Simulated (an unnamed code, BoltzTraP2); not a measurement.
## CaMoO4 (powellite): band edges, effective masses and transport

Wanted: the gap, valleys, effective masses and constant-relaxation-time transport of CaMoO4 (powellite).

Main program and level: unnamed code; DFT PBEsol, scalar-relativistic, plane waves, PAW.

**Measured values to reproduce.**

For CaMoO4, tetragonal scheelite (thin platelet cleaved from flux-grown single crystal), “The high-pressure behavior of CaMoO4” (2017, arxiv:1709.09825) gives, by optical absorption: band gap (direct optical gap from absorption edge) 4.5 ± 0.05 eV [optical absorption-edge gap of a thin platelet; excitonic effects not separated].

Most raw output is cut from this account.

**1. The starting structure**

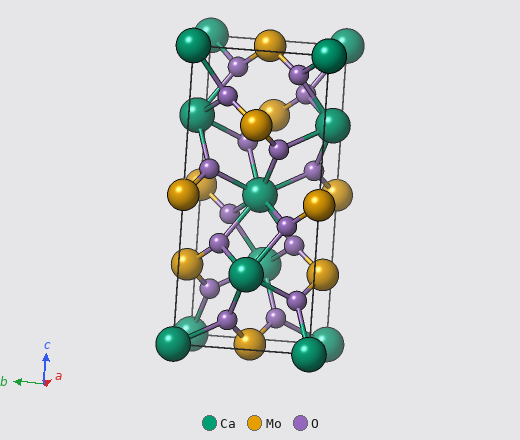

The cell as given, from a free direction (calcium teal, molybdenum orange, oxygen purple). This picture shows the conventional cell, with its axes. Some periodic images of atoms are drawn too.

**2. A first look on a coarse mesh**

A coarse mesh with broad smearing shows cheaply whether there is a gap and how far the cell is from rest. The later settings follow from it.

input.yaml reads:

```yaml
crystal:
  lattice:
    - [-2.6118, 2.6118, 5.71425]
    - [2.6118, -2.6118, 5.71425]
    - [2.6118, 2.6118, -5.71425]
  atoms:
    - { symbol: Ca, position: [0.75, 0.25, 0.5] }
    - { symbol: Ca, position: [0.0, 0.0, 0.0] }
    - { symbol: Mo, position: [0.25, 0.75, 0.5] }
    - { symbol: Mo, position: [0.5, 0.5, 0.0] }
    - { symbol: O, position: [0.57776, 0.98246, 0.89142] }
    - { symbol: O, position: [0.73246, 0.34104, 0.9047] }
    - { symbol: O, position: [0.09104, 0.68634, 0.10858] }
    - { symbol: O, position: [0.43634, 0.82776, 0.0953] }
    - { symbol: O, position: [0.17224, 0.26754, 0.60858] }
    - { symbol: O, position: [0.01754, 0.90896, 0.5953] }
    - { symbol: O, position: [0.65896, 0.56366, 0.39142] }
    - { symbol: O, position: [0.31366, 0.42224, 0.4047] }
kpoints:
  mp_grid: { grid: [6, 6, 6] }
hamiltonian:
  xc: pbesol
scf:
  occupations: { method: gaussian, width: 0.05 }
output:
  forces: true
  stress: true
  eigenvalues: true
```

The run is started by

```console
dft run input.yaml --threads 4 --pin off --max-ram 10240MiB --backend cpu --events-out ev --progress --plain --runs-dir out
```

Elapsed: 9.5 s, on 4 threads of Intel Xeon at 2.50GHz (Skylake/Cascade Lake), shared host; peak memory 0.72 GiB.

Numbers from this step:

| Item | Value |
| --- | --- |
| free energy | -17879.7616 eV |
| pressure | -0.2733 GPa |
| energy per atom | -1489.9801 eV |
| volume per atom | 12.99 Å³/atom |
| VBM k | 0, 0, 0 |
| CBM k | 0, 0, 0 |
| gap on the ground-state mesh | 3.447 eV |
| direct gap on the ground-state mesh | 3.447 eV |

Force by atom:

```
atom  x (eV/Å)  y (eV/Å)  z (eV/Å)   size
 Ca1     0.000     0.000     0.000  0.000
 Ca2     0.000     0.000     0.000  0.000
 Mo3     0.000     0.000     0.000  0.000
 Mo4     0.000     0.000     0.000  0.000
  O5     0.113     0.169     0.141  0.247
  O6    -0.169     0.113     0.141  0.247
  O7    -0.113    -0.169     0.141  0.247
  O8     0.169    -0.113     0.141  0.247
  O9    -0.113    -0.169    -0.141  0.247
 O10     0.169    -0.113    -0.141  0.247
 O11     0.113     0.169    -0.141  0.247
 O12    -0.169     0.113    -0.141  0.247
```

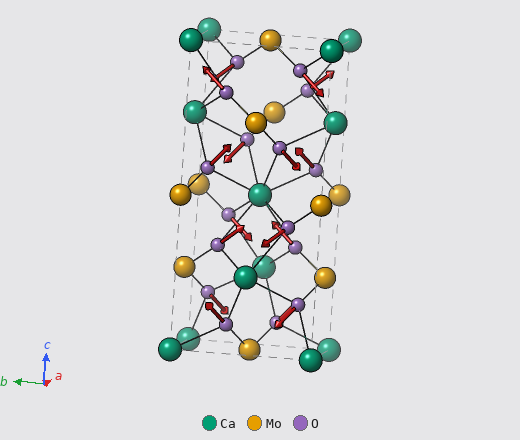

Force as arrows, the longest 0.247 eV/Å. Some periodic images of atoms are drawn too.

The cell starts near rest (-0.3 GPa), and the mesh shows a gap of 3.45 eV.

**3. Run at the given cell**

The cell keeps its given size, so that the results do not carry the functional's error in volume. The ions relax in it.

input.yaml: that of step 2 with these lines changed.

```diff
@@ -23,3 +23,3 @@
 scf:
-  occupations: { method: gaussian, width: 0.05 }
+  occupations: { method: gaussian, width: 0.02 }
 output:
@@ -28 +28,6 @@
   eigenvalues: true
+  populations: true
+relax:
+  adjacent_minimum: "off"
+  f_tol: 0.001
+  max_steps: 60
```

The job ended after 40 s (4 threads; peak memory 0.75 GiB).

Relaxation path:

```
step  energy less that of the first step (eV)  largest force component (eV/Å)
   1                                   0.0000                          0.1690
   2                                  -0.0058                          0.0262
   3                                  -0.0060                          0.0019
   4                                  -0.0060                          0.0009
```

The run keeps the 8 symmetry operations that it works with, so distortions that break them were not tested.

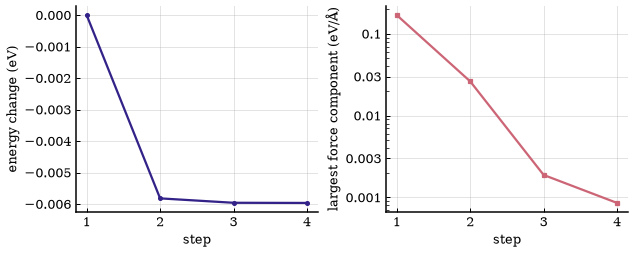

Energy and largest force along the relaxation.

The atoms that moved most (Å):

```
atom      dx      dy      dz  length
 O10  -0.001  -0.009  -0.004   0.010
 O11   0.009  -0.001  -0.004   0.010
 O12   0.001   0.009  -0.004   0.010
  O9  -0.009   0.001  -0.004   0.010
  O6   0.001   0.009   0.004   0.010
  O5   0.009  -0.001   0.004   0.010
  O7  -0.009   0.001   0.004   0.010
  O8  -0.001  -0.009   0.004   0.010
```

Numbers from this step:

| Property | Result |
| --- | --- |
| free energy | -17879.7675 eV |
| pressure | -1.370 GPa |
| energy per atom | -1489.9806 eV |
| gap on the ground-state mesh | 3.390 eV |
| direct gap on the ground-state mesh | 3.390 eV |

The relaxation ends 0.5 meV an atom lower, with a largest force component of 8.6e-4 eV/Å.

**4. Bands over the whole zone**

Transport needs the bands over the whole zone. They are solved at fixed density on 10×10×10 points, with empty bands.

input.yaml reads:

```yaml
crystal:
  lattice:
    - [-2.6118, 2.6118, 5.71425]
    - [2.6118, -2.6118, 5.71425]
    - [2.6118, 2.6118, -5.71425]
  atoms:
    - { symbol: Ca, position: [0.75, 0.25, 0.5] }
    - { symbol: Ca, position: [0.0, 0.0, 0.0] }
    - { symbol: Mo, position: [0.25, 0.75, 0.5] }
    - { symbol: Mo, position: [0.5, 0.5, 0.0] }
    - { symbol: O, position: [0.5779958068, 0.9845678632, 0.8930407265] }
    - { symbol: O, position: [0.7345678632, 0.3415271367, 0.9065720564] }
    - { symbol: O, position: [0.0915271367, 0.6849550803, 0.1069592735] }
    - { symbol: O, position: [0.4349550803, 0.8279958068, 0.0934279436] }
    - { symbol: O, position: [0.1720041932, 0.2654321368, 0.6069592735] }
    - { symbol: O, position: [0.0154321368, 0.9084728633, 0.5934279436] }
    - { symbol: O, position: [0.6584728633, 0.5650449197, 0.3930407265] }
    - { symbol: O, position: [0.3150449197, 0.4220041932, 0.4065720564] }
kpoints:
  mp_grid: { grid: [6, 6, 6] }
  band_path:
    path:
      - [[0.0, 0.0, 0.0], [0.0, 0.0, 0.5], [0.25, 0.25, 0.25], [0.0, 0.5, 0.0], [0.0, 0.0, 0.0], [0.5, 0.5, -0.5], [0.30222776, 0.69777224, -0.30222776]]
      - [[-0.30222776, 0.30222776, 0.30222776], [0.0, 0.0, 0.0]]
      - [[0.0, 0.0, 0.5], [-0.10445551, 0.10445551, 0.5]]
      - [[0.5, 0.5, -0.10445551], [0.5, 0.5, -0.5]]
    npoints: 8
hamiltonian:
  xc: pbesol
scf:
  occupations: { method: gaussian, width: 0.01 }
  n_extra_bands: 18
output:
  eigenvalues: true
  boltztrap: { nscf_kmesh: [10, 10, 10] }
checkpoint:
  read: start.run
  write: ck
  compress: false
  write_wavefunctions: false
  write_every: 100000
```

Elapsed: 42 s, on 4 threads; peak memory 0.99 GiB.

This step gave:

```
free energy : -17879.7676 eV
```

The electronic bands at the labelled points (eV, zero at the Fermi level of the run; v1 is the highest filled band, c1 the lowest empty one):

```
     point     v4     v3     v2     v1    c1    c2    c3    c4
         Γ  -2.38  -2.02  -1.70  -1.70  1.70  2.11  2.43  2.48
         X  -2.27  -2.27  -2.15  -2.15  1.99  1.99  2.52  2.52
         P  -2.26  -2.26  -2.19  -2.19  1.99  1.99  2.52  2.52
         N  -2.32  -2.25  -2.03  -1.96  2.06  2.23  2.29  2.49
         Γ  -2.38  -2.02  -1.70  -1.70  1.70  2.11  2.43  2.48
         M  -2.14  -2.14  -1.76  -1.76  1.91  1.91  2.18  2.18
         S  -2.29  -2.16  -2.01  -1.84  2.09  2.14  2.29  2.37
jump to S0  -2.29  -2.16  -2.01  -1.84  2.09  2.14  2.29  2.37
         Γ  -2.38  -2.02  -1.70  -1.70  1.70  2.11  2.43  2.48
 jump to X  -2.27  -2.27  -2.15  -2.15  1.99  1.99  2.52  2.52
         R  -2.33  -2.23  -2.11  -2.04  1.96  2.10  2.45  2.48
 jump to G  -2.33  -2.23  -2.11  -2.04  1.96  2.10  2.45  2.48
         M  -2.14  -2.14  -1.76  -1.76  1.91  1.91  2.18  2.18
```

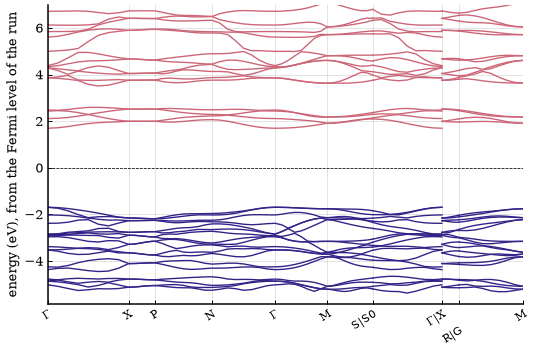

Electronic bands along the path; lines of filled and empty bands in two colours.

On this path the gap is direct, 3.39 eV, with the valence top at Γ and the conduction bottom at Γ.

**5. Effective masses**

Central differences along 13 directions give the curvature at each extremum. Two step lengths are used, which the caption names.

input.yaml, the sections that differ from step 4:

```yaml
kpoints:
  mp_grid: { grid: [6, 6, 6] }
output:
  eigenvalues: true
  eigenstates:
    kpoints:
      - [0.0, 0.0, 0.0]
      - [-0.003325447, 0.003325447, 0.003325447]
      - [0.003325447, -0.003325447, 0.003325447]
      - [0.007275609, 0.007275609, -0.007275609]
      - [0.0, 0.0, 0.004702892]
      - [-0.004702892, 0.004702892, 0.0]
      - [0.002793186, 0.007496079, -0.002793186]
      - [-0.007496079, -0.002793186, 0.007496079]
      [... 98 more points cut here ...]
# crystal, hamiltonian, scf, checkpoint: as in step 4
```

Elapsed: 27 s, on 4 threads; peak memory 0.87 GiB; 1.7 min of CPU time.

This step gave:

* gap: 3.390 eV
* least direct gap at the extrema: 3.390 eV

Principal masses from central differences at 0.008 and 0.03 1/Å; none where several bands meet, where no mass tensor could be fitted or where the gap at the point is too small for a parabola. Band extrema:

```
      band  point  k1  k2  k3  valleys in the zone  degeneracy  E - E_VBM (eV)  direct gap there (eV)  m1 (m_e)  m2 (m_e)  m3 (m_e)  DOS mass of one valley (m_e)  conductivity mass (m_e)  non-parabolicity (1/eV)
conduction      Γ   0   0   0                    1           1            3.39                   3.39      2.04      2.04      5.48                          2.84                     2.59                        -
   valence      Γ   0   0   0                    1           2               0                   3.39         -         -         -                             -                        -                        -
```

Cartesian directions of the cell. Directional masses, by row:

```
      band  point  branch from the edge  offset from the edge (eV)  m along 100 (m_e)  m along 010 (m_e)  m along 001 (m_e)  m along 110 (m_e)  m along 101 (m_e)  m along 011 (m_e)  m along 111 (m_e)
conduction      Γ                     1                          0               2.04               2.04               5.43               2.04               2.99               2.99               2.59
   valence      Γ                     1                          0               1.74               1.74               6.65               2.98               2.76               2.76               3.61
   valence      Γ                     2                          0               1.43               1.43               6.65               1.07               2.36               2.36               1.48
```

The band alignment (eV, zero at the valence-band maximum):

```
              energy (eV)
conduction Γ         3.39
   valence Γ         0.00
   valence Γ         0.00
```

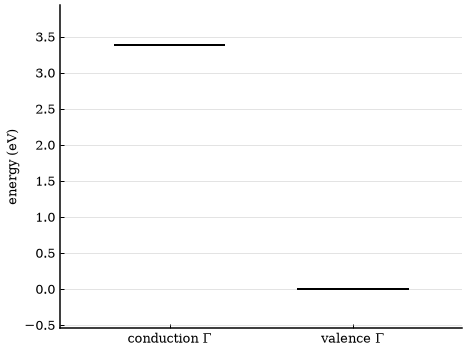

Band alignment.

The refined gap is 3.390 eV, within a few meV of the value on the ground-state mesh.

[end of part 1 of 3]

[Launcher and loader lines and one remark on files are left out of these logs.]

[Logs are printed without paths, hosts, clocks, repeated set-up lines and the standing remarks that a program may print on its own settings, such as how far it seeks lower states.]

[Hosts, paths, dates, database ids (printed as entryN), source tags and the programs' standing remarks are cut or masked in the printed files.]
